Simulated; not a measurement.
# LiPb: single point from a Python script

What energy and properties does LiPb have at the given structure? A script is to give a single point; the system is LiPb.

All numbers are computed with the Python package of the program. Level of theory: DFT LDA, plane waves, PAW.

## Step 1: The system

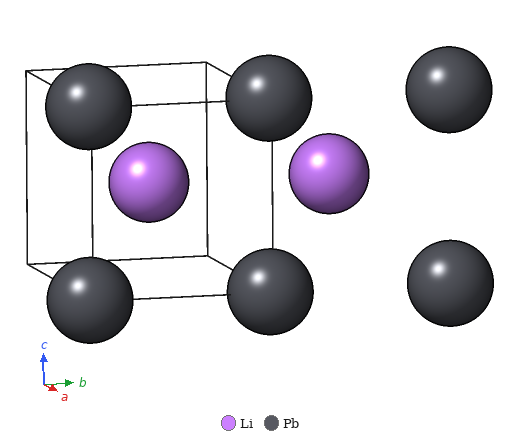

The structure that the script starts from, seen slightly off an axis (lithium purple, lead dark grey). 1×2×1 cells are drawn. Atoms on cell faces are repeated.

No structure file is read: the coordinates are typed or built in the script.

## Step 2: The code

Input file scf_lipb.py:

```python
from collections import defaultdict
import json

import dft as az
import numpy as np

CUTOFF = 550
FILLING = 'fermi_dirac'
WIDTH_EV = 0.05
KGRID = (5, 5, 5)

crystal = (
    az.Lattice.of((3.40818, 0.02866, -0.03619), (0.02866, 3.45567, -0.04492), (-0.03619, -0.04492, 3.56517))
    .atom('Li', (0.52681, 0.48607, 0.50306))
    .atom('Pb', (0.98053, 0.99074, 0.00138))
)

model = (
    crystal.calculation()
    .basis(CUTOFF)
    .occupations(FILLING, width=WIDTH_EV)
    .functional(az.Functional.LDA)
    .kpoints(*KGRID)
    .pseudopotentials('paw')
    .density_of_states(energy_step=0.1, projected=True)
)
out = model.run()
data = out.report

print(f'free energy      {data["free_energy_ev"]:.5f} eV')
print(f'per atom         {data["free_energy_ev"] / len(out.lattice.sites):.5f} eV')
print(f'SCF iterations   {data["n_iterations"]}  (converged: {data["converged"]})')

dos = out.density_of_states()
energy = np.asarray(dos.energies_ev) - dos.fermi_ev
projected = out.projected_density_of_states()
by_shell = defaultdict(float)
for site in projected.sites:
    for shell in site.shells:
        for part in shell.curves:
            by_shell[f'{site.species} {"spdf"[shell.l]}'] += np.sum(part.g_bin_mean_per_ev, axis=0)
print('E - E_F  ' + ' '.join(f'{name:>7s}' for name in by_shell))
for e in np.arange(-8, 8 + 0.1, 1.0):
    print(f'{e:7.1f}  ' + ' '.join(f'{np.interp(e, energy, curve):7.3f}' for curve in by_shell.values()))

keep = ['free_energy_ev', 'energy_sigma0_ev', 'fermi_energy_ev', 'n_iterations', 'converged', 'magnetization_mub', 'n_kpoints']
with open('lipb.json', 'w') as handle:
    json.dump({key: data[key] for key in keep}, handle, indent=1)
```

## Step 3: Launch

The run is started by

```console
python scf_lipb.py
```

Standard output:

```text
free energy      -11804.55377 eV
per atom         -5902.27688 eV
SCF iterations   6  (converged: True)
E - E_F     Li s    Pb s    Pb p    Pb d
   -8.0    0.011   0.550   0.089   0.002
   -7.0    0.001   0.128   0.018   0.000
   -6.0    0.000   0.000   0.000   0.000
   -5.0    0.000   0.000   0.000   0.000
   -4.0    0.000   0.000   0.000   0.000
   -3.0    0.074   0.043   0.892   0.003
   -2.0    0.041   0.055   0.800   0.003
   -1.0    0.026   0.054   0.601   0.002
    0.0    0.029   0.078   0.541   0.002
    1.0    0.019   0.044   0.410   0.001
    2.0    0.055   0.034   0.624   0.002
    3.0    0.246   0.014   0.581   0.003
    4.0    0.130   0.003   0.289   0.001
    5.0    0.144   0.005   0.284   0.001
    6.0    0.237   0.049   0.116   0.001
    7.0    0.246   0.009   0.080   0.001
    8.0    0.141   0.010   0.095   0.001
```

It took 2.4 s on 1 thread of AMD EPYC 9R45 (Zen 5), shared host; peak memory 0.44 GiB.

lipb.json, as written:

```json
{
 "free_energy_ev": -11804.553768122909,
 "energy_sigma0_ev": -11804.55054911639,
 "fermi_energy_ev": 8.793091694730112,
 "n_iterations": 6,
 "converged": true,
 "magnetization_mub": 0.0,
 "n_kpoints": 63
}
```

Lines on the test bed's own set-up are left out of the output.

## Step 4: The run's own record

From the engine's report, whether the script printed it or not:

```
             item         value
SCF cycles in all             6
  k-points solved            63
      plane waves          1241
            bands            13
valence electrons            17
 free energy (eV)  -11804.55377
 Fermi level (eV)         8.793
```

## Step 5: The density of states that the run wrote

From dos.tsv among the run's results, states per cell in windows of 2 eV from the Fermi level (on a coarse mesh the curve is spiky, and it ends where the bands solved end):

```
from  to  states
 -10  -8    1.40
  -8  -6    0.38
  -6  -4    0.00
  -4  -2    1.55
  -2   0    1.49
   0   2    1.44
   2   4    1.80
   4   6    1.89
   6   8    2.43
```

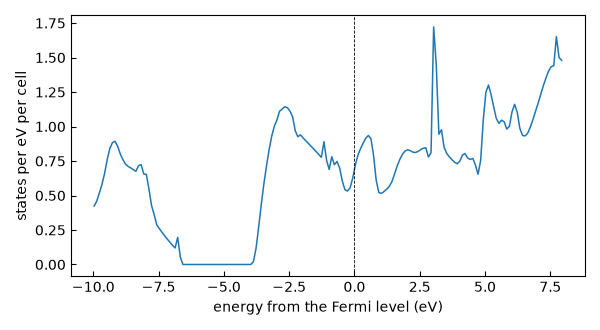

Density of states.

## Step 6: The same input on the command line

The engine's input of that run, saved to a file, gives the whole log.

Input file input.yaml:

```yaml
crystal:
  lattice:
    - [3.40818, 0.02866, -0.03619]
    - [0.02866, 3.45567, -0.04492]
    - [-0.03619, -0.04492, 3.56517]
  atoms:
    - { symbol: Li, position: [0.52681, 0.48607, 0.50306] }
    - { symbol: Pb, position: [0.98053, 0.99074, 0.00138] }
basis:
  ecutwfc: 550.0
kpoints:
  mp_grid: { grid: [5, 5, 5] }
hamiltonian:
  xc: lda
  pseudopotentials: { kind: paw }
scf:
  occupations: { method: fermi_dirac, width: 0.05 }
output:
  dos: { de: 0.1, projected: true }
```

The run is started by

```console
dft run input.yaml --threads 1 --pin off --max-ram 3072MiB --backend cpu --events-out ev --progress --plain --runs-dir out
```

Standard output:

```text
Warning: RAYON_NUM_THREADS=1 ignored (pool sized by the plan → 1); use --threads N
Engine: dft, x86_64-unknown-linux-gnu
Pseudopotentials: kind: paw
Pseudopotential: Li, paw, valence charge 3, recommended cutoff 420 eV (normal), Li.paw
Pseudopotential: Pb, paw, valence charge 14, recommended cutoff 420 eV (normal), Pb.paw
Functional definition: SPW92
  exchange = slater_x
  correlation = pw_c
Crystal: 2 atoms, lattice volume = 41.975 Å³
Basis set: ecut = 550 eV, 1241 PW (Γ)
Bands: 13, of which v1, the nominal top of the filled ones, is band 9 counted from 1 (8 counted from 0)
Symmetry: 1 space group operations
Space group: P1 (ITA 1), of the structure as read, at distance tolerance 3.5e-5 Å
k-points: 63 of 125 (time reversal used)
Non-local potential: Li, projectors of the file, l = 0: 3, l = 1: 2, l = 2: 1
Non-local potential: Pb, projectors of the file, l = 0: 2, l = 1: 2, l = 2: 2, l = 3: 2
PAW form: soft (Blöchl's): semilocal exchange-correlation on the pseudo side does not see the compensation charge
PAW frozen core: Pb, regenerated for the run's functional, and the local potential with it (the file was generated under x = pbe(κ = 0.804, μ = 0.2195149727645171), c = pbe(β = 0.06672455060314922))
PAW one-centre angular grid: Li, 110 points (default); XC on 64 Gauss nodes
PAW one-centre angular grid: Pb, 590 points (default); XC on 64 Gauss nodes
Initial density: superposition of atomic densities (neutral atoms: chi_scale 0, normalization atom), corrected by the library's trained network
Initial wavefunctions: pseudopotential atomic-orbital guess
Functional: x = slater, c = lda
SCF iter   1: F=—  HF=-11804.560130 eV  |F-HF|=—  |Δ(HF+E_count)|=         —  Δρ=5.16e-3  dr2=5.94e-3  ethr=1.77e-3  ⟨swp⟩=5.7  Hψ=4705  notcnv=0
preconditioner: auto → none  [metal: Δε(μ)=0.047 eV  Ē_g=17.948 eV  σ=0.050 eV  W_gap=0.23  n_scr=6 (ndim 8)  ℏωp=22.2 eV  f_vac=0.000  D(μ)=0.80/eV (n_scr^D=6)  sad-step TF]
SCF iter   2: F=—  HF=-11804.554989 eV  |F-HF|=—  |Δ(HF+E_count)|=   5.14e-3  Δρ=2.38e-3  dr2=1.48e-3  ethr=3.49e-5  ⟨swp⟩=2.0  Hψ=2110  notcnv=0  defer=1
SCF iter   3: F=—  HF=-11804.553763 eV  |F-HF|=—  |Δ(HF+E_count)|=   1.23e-3  Δρ=2.18e-4  dr2=1.44e-5  ethr=8.68e-6  ⟨swp⟩=2.0  Hψ=1557  notcnv=0  defer=1
SCF iter   4: F=—  HF=-11804.553768 eV  |F-HF|=—  |Δ(HF+E_count)|=   4.37e-6  Δρ=9.94e-5  dr2=2.74e-6  ethr=8.45e-8  ⟨swp⟩=2.0  Hψ=1283  notcnv=0  defer=1
iter 5 did not close the SCF: its close was put off for the readings that it lacked (scf_convergence_deferred on its scf_iter line)
SCF iter   5: F=-11804.553768 eV  HF=-11804.553768 eV  |F-HF|=7.33e-8  |Δ(HF+E_count)|=   1.75e-7  Δρ=1.97e-5  dr2=7.35e-8  ethr=1.61e-8  ⟨swp⟩=2.0  Hψ=1217  notcnv=0  defer=1
SCF iter   6: F=-11804.553768 eV  HF=-11804.553768 eV  |F-HF|=2.69e-9  |Δ(HF+E_count)|=   8.61e-8  Δρ=2.41e-6  dr2=3.37e-9  ethr=4.32e-10  ⟨swp⟩=2.2  Hψ=3017  notcnv=0
SCF 1 converged in 6 iterations: F = -11804.553768 eV  dr2 = 3.37e-9
SCF converged after 6 iterations
Free energy (F): -11804.553768 eV
Harris-Foulkes:  -11804.553768 eV  (|F-HF|=2.69e-9)
Internal energy: -11804.547330 eV  (E = F + TS)
E sigma→0 (E₀):  -11804.550549 eV
Entropy (-TS):   -0.006438 eV (-3.219 meV/atom)
Fermi energy:    8.793092 eV
--- Per-component energies (eV) ---
  E_band       = -135.365794
  E_kinetic    = 313.848503
  E_local      = -1214.421410  (includes V_loc(G=0)·N_el)
  E_nonlocal   = 320.504952
  E_hartree    = 471.923818
  E_xc         = -229.962334
  E_vxc        = -147.763814  (∫ρ·V_xc dr)
  E_paw        = -10122.942649  (= ΣΔE_a)
  E_vpaw       = -351.380858  (= ΣTr[D̂ρ^β])
  E_aug_tail   = -0.000081  (compensation charges beyond the density's cutoff)
  E_ewald      = -1343.420417
  E_core_change = -0.077714  (= ΣΔE_core)
  E_smearing   = -0.006438  (= −TS)
  E_closure    = -0.000000  (closes the sum)
  Σ components = -11804.553768   (vs F -11804.553768, Δ=0.00e0)
--- Band table (eV; the first three rows and the last of 63) ---
  k-point 0: bands = ["-37.0734", "-8.3611", "-8.2939", "-8.0337", "-8.0307", "-8.0276", "-2.2528", "10.2757", "10.9941", "11.3915", "14.2557", "15.2368", "15.5376"]
  k-point 1: bands = ["-37.0729", "-8.3552", "-8.2258", "-8.0589", "-8.0550", "-8.0256", "-1.8872", "7.6195", "11.5162", "11.9122", "14.9599", "15.8220", "17.8896"]
  k-point 2: bands = ["-37.0722", "-8.3470", "-8.1179", "-8.0985", "-8.0932", "-8.0221", "-1.0544", "4.8811", "12.8493", "13.2055", "15.0401", "16.4976", "16.6081"]
  k-point 62: bands = ["-37.0704", "-8.1700", "-8.1628", "-8.1527", "-8.0855", "-8.0133", "0.0982", "5.7529", "9.4220", "10.1082", "13.5986", "14.7623", "17.8094"]
```

Run time: 2.1 s. Hardware: 1 thread of AMD EPYC 9R45 (Zen 5), shared host; peak memory 0.4 GiB.

Script and command line differ by 0.000 meV in the energy.

## Step 7: Summary of results

```
       quantity                                value
    free energy  -11804.5538 eV (-5902.2769 eV/atom)
gap on the mesh                                 none
```

In words: The mesh shows no gap. Caveats:
- For a metal this k-point mesh is coarse: on a finer one energies can move by several to tens of meV an atom and pressures by half a GPa or more, differences at one mesh by less.
- Projections exist only for the shells that the potentials hold, some of them semicore, and samples at single energies can miss narrow peaks.
- Spin-orbit coupling, which matters for elements this heavy, is left out.
- The cell is a database structure, distorted on purpose.
- The computed bands are complete only to about 3.9 eV above the Fermi level; beyond that the density of states is undercounted. The atoms and cell were moved off the listed structure at random before the run.
